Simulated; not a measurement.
# Density of states and valence spectrum of BiBrO

BiBrO in the tetragonal space group P4/nmm; a = 3.916 Å and c = 8.077 Å. An r²SCAN calculation by the program (a plane-wave cutoff of 500 eV and 8 × 8 × 4 k-points); the density of states was taken on 10 × 10 × 6 k-points. Each shell's density of states is weighted with its atomic cross section and its angular factor (unpolarised light, analyser at 45°) and broadened (Gaussian of 0.1 eV, Lorentzian of 0.1 eV growing by 0.08 eV per eV of depth).

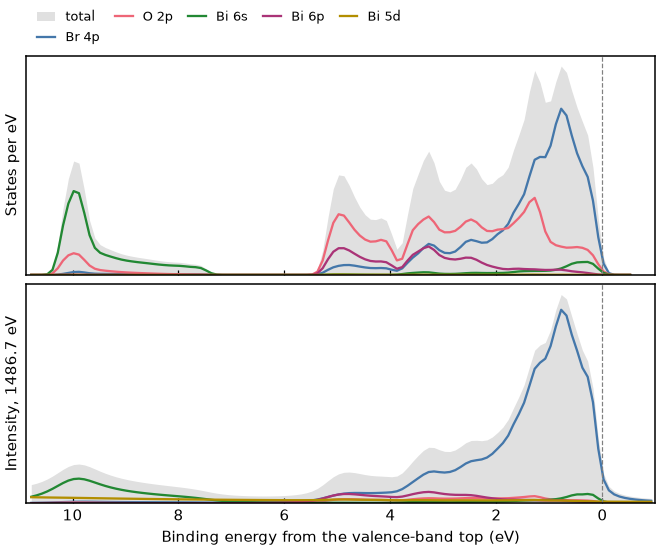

Of the filled states in the plot 36 % are O 2p, but they give 5 % of the intensity that these states yield at 1486.7 eV, since their cross section per electron is small. In the plot the spectrum peaks at 0.8 eV (Br 4p, 93 %), 3.3 eV (Br 4p, 56 %), 4.8 eV (a mix, Br 4p first with 33 %) and 9.9 eV (Bi 6s, 64 %). Another strong line lies outside the plot: Bi 5d at 22.9 eV. Measured levels of such inner shells lie deeper. Spin–orbit coupling, left out here, splits the Bi 5d line. With the lifetime broadening chosen here, its tail reaches into the plot and counts in the shares. Deeper filled states (mostly Br 4s, near 13.9 eV and mostly O 2s, near 18.5 eV) aren't shown.

Measured spectra hold satellites and a background too, and their peaks are shifted by self-energy effects. Spin–orbit coupling is left out. It splits the 6p states of Bi by over 1 eV, so the real states there look different. The Bi 5d level splits in two as well.

Measured cost: 27 s on 2 threads of Arm Neoverse V2, shared host (SCF, fields at the nuclei and DOS, r2SCAN, BiBrO, 6 atoms, k-mesh 8×8×4, cutoff 500 eV, dense mesh 10×10×6).
